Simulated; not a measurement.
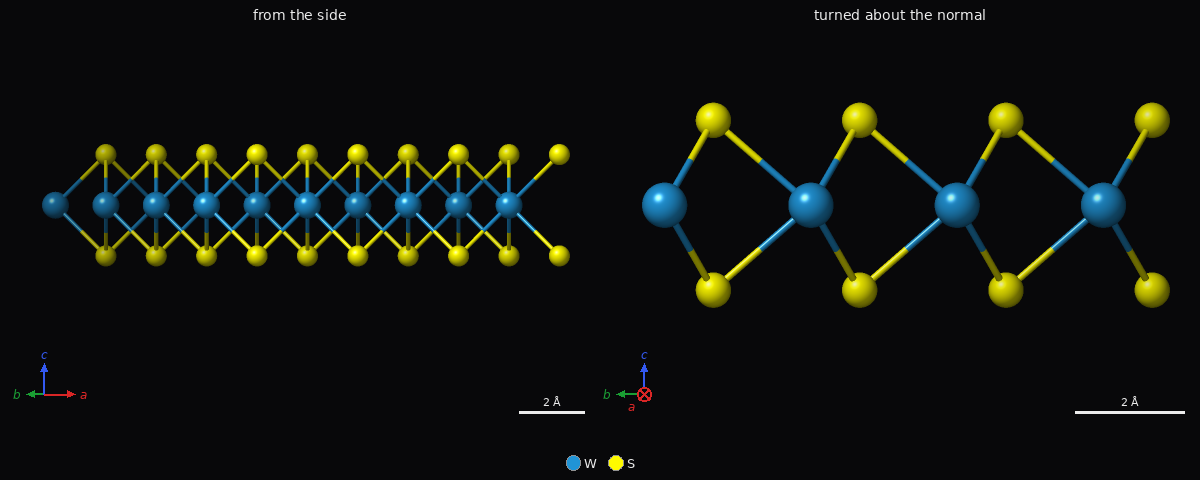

A ball-and-stick picture of a periodic sheet, seen from the side and turned about the normal. The surface normal points up in side views; the vacuum is left out. 4×4 cells are drawn in the plane, with atoms at the edges repeated.

The cell holds 1 W, 2 S.

### What is exposed at the top and at the bottom?

The top face ends in S, the bottom face in S. The two faces are alike.

### What is the slab's thickness, atom centre to atom centre?

About 3.1 Å from the lowest to the highest atom.

### Give the sequence of planes from the top.

Three planes: S / W / S.

### Describe the bonded network.

The W atoms are each bonded to six S in a trigonal prismatic arrangement at about 2.4 Å. The S atoms are each bonded to three W in a trigonal pyramidal arrangement at about 2.4 Å. Not all metal-metal contacts are counted. The bonds build WS2 layers parallel to the surface.

The structure was taken from a structure listed in the Materials Project. It was relaxed at fixed volume with DFT PBEsol+D3(BJ), scalar-relativistic, plane waves, PAW.

Timing: the PBEsol+D3(BJ) fixed-volume relaxation behind this (3 atoms in its input) needed 31 s (wall time) on one thread of Intel Xeon Platinum 8488C (Sapphire Rapids), with a peak memory of 0.43 GiB. The host was shared with other jobs. The program was a development build.
